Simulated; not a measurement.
# CH7BGaNO: inputs that go wrong

Aim: try 3 inputs for CH7BGaNO as typed, read how each ends, and find what has to change.

Method: the settings change from run to run; program: unnamed code, Gaussian basis.

## (1) The geometry

The structure was relaxed beforehand with PBE0-D4 in a triple-zeta def2 set.

SMILES `CB(O)[NH][GaH2]`, 12 atoms, charge 0, spin multiplicity 1.

Atoms are counted from 1 here; the program's logs count them from 0.

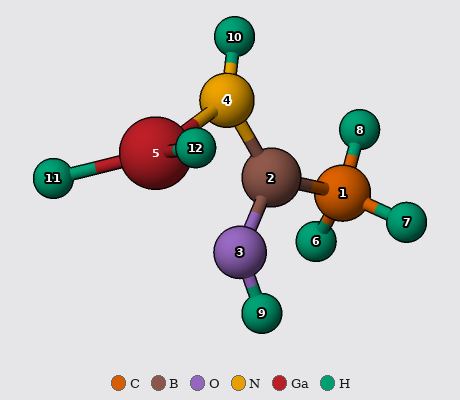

The geometry (carbon orange, boron brown, oxygen purple, nitrogen amber, gallium red, hydrogen teal); atoms are numbered from 1 in the order of the file.

## (2) Attempt 1

Contents of in.yaml:

```yaml
crystal:
  periodic: [false, false, false]
  atoms:
    - {symbol: C, position_ang: [-1.314763, -0.552865, 1.430126]}
    - {symbol: B, position_ang: [-0.246439, -0.118818, 0.178507]}
    - {symbol: O, position_ang: [0.603282, -0.888278, -0.243889]}
    - {symbol: N, position_ang: [0.036491, 1.104949, -0.420440]}
    - {symbol: Ga, position_ang: [1.699117, 0.839525, -1.274287]}
    - {symbol: H, position_ang: [-0.957792, -0.873233, 2.322672]}
    - {symbol: H, position_ang: [-2.068736, -1.424315, 0.765471]}
    - {symbol: H, position_ang: [-1.988136, 0.111767, 1.603126]}
    - {symbol: H, position_ang: [0.914104, -1.902235, -0.013650]}
    - {symbol: H, position_ang: [-0.675996, 1.971098, -0.236340]}
    - {symbol: H, position_ang: [2.991327, 1.212188, -0.657498]}
    - {symbol: H, position_ang: [1.226599, 0.655328, -2.696743]}
basis:
  gaussian: {orbitals: def2-TZVPP, final_grid: {core_spheres: 5, valence_spheres: 4, degree: 11}}
hamiltonian: {xc: {name: r2SCAN50}, dispersion: d4}
scf: {lower_state_search: full}
relax: {f_tol: 0.0001, max_steps: 2}
output: {forces: true}
```

The run is started by

```sh
$ dft run in.yaml --threads 4 --pin off --events-out ev --progress --plain --max-ram 10444MiB
```

Log:

```text
Functional definition: r2SCAN50
  name "r2SCAN50"
  cite "Bursch, Neugebauer, Ehlert & Grimme, J. Chem. Phys. 156, 134105 (2022) doi:10.1063/5.0086040"
  cite "Furness, Kaplan, Ning, Perdew & Sun, J. Phys. Chem. Lett. 11, 8208 (2020) doi:10.1021/acs.jpclett.0c02405"
  cite "Furness, Kaplan, Ning, Perdew & Sun, J. Phys. Chem. Lett. 11, 9248 (2020) doi:10.1021/acs.jpclett.0c03077"
  parent r2scan
  parameter a = 0.5
  parameter k0 = 0.174
  parameter k1 = 0.065
  parameter a1 = 4.9479
  exchange = (1 - a)*r2scan_x(k0 = k0, k1 = k1, a1 = a1) + a*exact_x
  correlation = r2scan_c
1642 factors; their error is unknown
mean field evaluation 1: about -57727.5839 eV, gradient 7.3e1 eV
mean field evaluation 2: about -57725.2498 eV, gradient 7.9e1 eV
mean field evaluation 4: about -57738.0099 eV, gradient 3.3e0 eV
mean field evaluation 8: about -57738.0057 eV, gradient 1.1e-1 eV
mean field evaluation 16: about -57738.4177 eV, gradient 6.7e-4 eV
mean field -57738.41766502 eV, -2121.8477126843 hartree, gradient 8.5e-5 eV, S^2 0.000000; 0 other end points of the search recorded, 0 dependent functions left out
the calculation of the forces begins
reference -57738.41767229 eV, -2121.8477129516 hartree; 32, 32 occupied and 238, 238 virtual orbitals, 1642 factors
relax step   1: F+E_penalty+E_count = -57738.49949837 eV  Δ(F+E_penalty+E_count) = +0.000e0 eV  max|allowed force component| = 1.238e1 eV/Å  Δτ_max = 0.0000 Å  (35 SCF iters, accepted)
these checks for a lower state are left out or cut short: starts, cluster_reference, orbital_swaps, neighbouring_geometries, increment
1642 factors; their error is unknown
mean field -57741.61377631 eV, -2121.9651676077 hartree, gradient 8.5e-6 eV, S^2 0.000000; 0 other end points of the search recorded, 0 dependent functions left out
the calculation of the forces begins
reference -57741.61378464 eV, -2121.9651679140 hartree; 32, 32 occupied and 238, 238 virtual orbitals, 1642 factors
relax step   2: F+E_penalty+E_count = -57741.69472284 eV  Δ(F+E_penalty+E_count) = -3.195e0 eV  max|allowed force component| = 3.377e0 eV/Å  Δτ_max = 0.1958 Å  (42 SCF iters, accepted)
Error: geometry relaxation did not converge after 2 steps: max|allowed force component| = 3.38e0 eV/Å (threshold 1.0e-4). Raise `relax.max_steps` over both its present limit and 2, loosen `relax.f_tol`, or start from a geometry closer to equilibrium. Where this run's directory can be resumed (`checkpoint.write`), a resume goes on for up to `relax.max_steps` more
```

Wall time 9 s (4 threads of Arm Neoverse V2, shared host); peak memory 0.9 GiB.

Diagnosis: It stopped unconverged. The relaxation is allowed too few steps for its threshold. The start was also shaken off the relaxed geometry, so there is far to go. Cure: raise relax.max_steps.

## (3) Attempt 2

Contents of in.yaml:

```yaml
crystal:
  periodic: [false, false, false]
  atoms:
    - {symbol: C, position_ang: [-1.381323, -0.620232, 1.189088]}
    - {symbol: B, position_ang: [-0.282138, -0.061922, 0.221377]}
    - {symbol: Xx, position_ang: [0.770323, -0.903550, -0.266841]}
    - {symbol: N, position_ang: [-0.062252, 1.185342, -0.333563]}
    - {symbol: Ga, position_ang: [1.516453, 0.834010, -1.353967]}
    - {symbol: H, position_ang: [-0.936691, -1.007009, 2.112211]}
    - {symbol: H, position_ang: [-1.927622, -1.451471, 0.730823]}
    - {symbol: H, position_ang: [-2.111565, 0.140779, 1.468199]}
    - {symbol: H, position_ang: [0.822658, -1.822471, -0.009039]}
    - {symbol: H, position_ang: [-0.632731, 1.995600, -0.182231]}
    - {symbol: H, position_ang: [2.893268, 1.201375, -0.698841]}
    - {symbol: H, position_ang: [1.331620, 0.509539, -2.877217]}
basis:
  gaussian: {orbitals: def2-TZVPP}
hamiltonian: {xc: {name: B97}}
output: {forces: true}
```

Launched as before.

Log:

```text
Error: YAML parse error: error: line 6 column 16: `Xx` is not an element symbol (H … Og, case-exact)
 --> <input>:6:16
  |
4 |     - {symbol: C, position_ang: [-1.381323, -0.620232, 1.189088]}
5 |     - {symbol: B, position_ang: [-0.282138, -0.061922, 0.221377]}
6 |     - {symbol: Xx, position_ang: [0.770323, -0.903550, -0.266841]}
  |                ^ `Xx` is not an element symbol (H … Og, case-exact)
7 |     - {symbol: N, position_ang: [-0.062252, 1.185342, -0.333563]}
8 |     - {symbol: Ga, position_ang: [1.516453, 0.834010, -1.353967]}
  |
```

It took 0.05 s on 4 threads of Arm Neoverse V2, shared host.

**Diagnosis.** Refused before any calculation. An element symbol is wrong. Cure: correct the symbol.

## (4) Attempt 3

Contents of in.yaml:

```yaml
crystal:
  periodic: [false, false, false]
  atoms:
    - {symbol: C, position_ang: [-3.038911, -1.364510, 2.615994]}
    - {symbol: B, position_ang: [-0.620703, -0.136228, 0.487029]}
    - {symbol: O, position_ang: [1.694711, -1.987811, -0.587050]}
    - {symbol: N, position_ang: [-0.136955, 2.607753, -0.733838]}
    - {symbol: Ga, position_ang: [3.336196, 1.834822, -2.978727]}
    - {symbol: H, position_ang: [-2.060719, -2.215419, 4.646863]}
    - {symbol: H, position_ang: [-4.240769, -3.193236, 1.607811]}
    - {symbol: H, position_ang: [-4.645442, 0.309713, 3.230038]}
    - {symbol: H, position_ang: [1.809847, -4.009437, -0.019885]}
    - {symbol: H, position_ang: [-1.392008, 4.390320, -0.400908]}
    - {symbol: H, position_ang: [6.365189, 2.643026, -1.537451]}
    - {symbol: H, position_ang: [2.929563, 1.120986, -6.329877]}
basis:
  gaussian: {orbitals: STO-3G, fitting: {mean_field: cc-pVTZ-jkfit}}
hamiltonian: {xc: {name: wB97}}
accuracy: high
output: {forces: true}
```

The command is unchanged.

Log:

```text
Functional definition: wB97
  name "wB97"
  cite "Chai & Head-Gordon, J. Chem. Phys. 128, 084106 (2008) doi:10.1063/1.2834918"
  cite "Becke, J. Chem. Phys. 107, 8554 (1997) doi:10.1063/1.475007"
  parameter omega = 0.4/bohr
  parameter cx1 = 1.13116
  parameter cx2 = -2.74915
  parameter cx3 = 12.0900
  parameter cx4 = -5.71642
  parameter css1 = -2.55352
  parameter css2 = 11.8926
  parameter css3 = -26.9452
  parameter css4 = 17.0927
  parameter cos1 = 3.99051
  parameter cos2 = -17.0066
  parameter cos3 = 1.07292
  parameter cos4 = 8.88211
  # The coefficients of nought are those of the uniform gas.
  exchange = spin_sum(e_x_unif_sr(omega)*poly(b97_u_x, 1, cx1, cx2, cx3, cx4)) + exact_x_lr(omega)
  correlation = spin_sum(e_c_pw_same_spin*poly(b97_u_same, 1, css1, css2, css3, css4))
      + integral(e_c_pw_opposite_spin*poly(b97_u_opposite, 1, cos1, cos2, cos3, cos4))
733 factors; integrals over basis functions are off by at most 1.7e-2 eV
733 factors; integrals over basis functions are off by at most 6.5e-8 eV
mean field evaluation 1: about -55291.1498 eV, gradient 2.5e2 eV
mean field evaluation 2: about -56463.3871 eV, gradient 1.1e2 eV
mean field evaluation 4: about -56516.7160 eV, gradient 4.9e1 eV
mean field evaluation 8: about -56516.7154 eV, gradient 4.9e1 eV
mean field evaluation 16: about -56938.5297 eV, gradient 4.8e1 eV
mean field evaluation 32: about -56987.5272 eV, gradient 1.2e1 eV
mean field evaluation 64: about -56988.1805 eV, gradient 2.3e-8 eV
mean field evaluation 96: about -56988.1802 eV, gradient 7.5e-3 eV
mean field evaluation 128: about -56988.1722 eV, gradient 1.3e-1 eV
mean field -56988.18045391 eV, -2094.2770037049 hartree, gradient 2.3e-8 eV, S^2 0.000000; 6 other end points of the search recorded, 0 dependent functions left out
the calculation of the forces begins
reference -56988.18045233 eV, -2094.2770036469 hartree; 32, 32 occupied and 13, 13 virtual orbitals, 733 factors
Total energy: -56988.18045233 eV, -2094.2770036469 hartree
Atom 0 at    -3.038911    -1.364510     2.615994 Å, force    -2.352098    -1.157444     2.060444 eV/Å
Atom 1 at    -0.620703    -0.136228     0.487029 Å, force     0.730107    -0.961805    -0.217800 eV/Å
Atom 2 at     1.694711    -1.987811    -0.587050 Å, force    -0.722406    -3.895432     1.774152 eV/Å
Atom 3 at    -0.136955     2.607753    -0.733838 Å, force    -2.783329     3.514056     0.877988 eV/Å
Atom 4 at     3.336196     1.834822    -2.978727 Å, force     1.282263     0.033674    -0.930117 eV/Å
Atom 5 at    -2.060719    -2.215419     4.646863 Å, force    -1.498668     1.312004    -3.098141 eV/Å
Atom 6 at    -4.240769    -3.193236     1.607811 Å, force     1.827236     2.803994     1.538294 eV/Å
Atom 7 at    -4.645442     0.309713     3.230038 Å, force     2.511645    -2.642229    -0.952110 eV/Å
Atom 8 at     1.809847    -4.009437    -0.019885 Å, force    -0.414848     5.061846    -1.328707 eV/Å
Atom 9 at    -1.392008     4.390320    -0.400908 Å, force     2.759356    -3.988055    -0.709989 eV/Å
Atom 10 at     6.365189     2.643026    -1.537451 Å, force    -1.450450    -0.386301    -0.596317 eV/Å
Atom 11 at     2.929563     1.120986    -6.329877 Å, force     0.111191     0.305690     1.582303 eV/Å
Dipole moment:     0.315085     1.225938    -0.617327 e Å
```

Run time: 68 s. Hardware: 4 threads of Arm Neoverse V2, shared host.

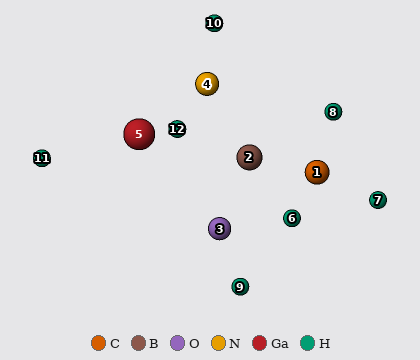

The geometry of this input.

**Diagnosis.** The run converged, but a converged run isn't a right one. The geometry is stretched to more than twice its size. The shortest distance is 2.10 Å (O3–H9), against 0.96 Å in the relaxed molecule. Its energy is no property of the relaxed molecule. To mend it, use the relaxed coordinates.

## (5) How the tries ended

| attempt | level | ended | cause | time |
| --- | --- | --- | --- | --- |
| 1 | r2SCAN50/def2-TZVPP | not converged | the relaxation is allowed too few steps for its threshold | 9 s |
| 2 | B97/def2-TZVPP | refused | an element symbol is wrong | 0.05 s |
| 3 | wB97/STO-3G | converged | the geometry is stretched to more than twice its size | 68 s |

In words: 1 not converged, 1 refused, 1 converged. A refusal costs next to no computing time. The dangerous case is the input that converges on a wrong geometry, charge, spin, basis or grid: often only a look at the input shows it.
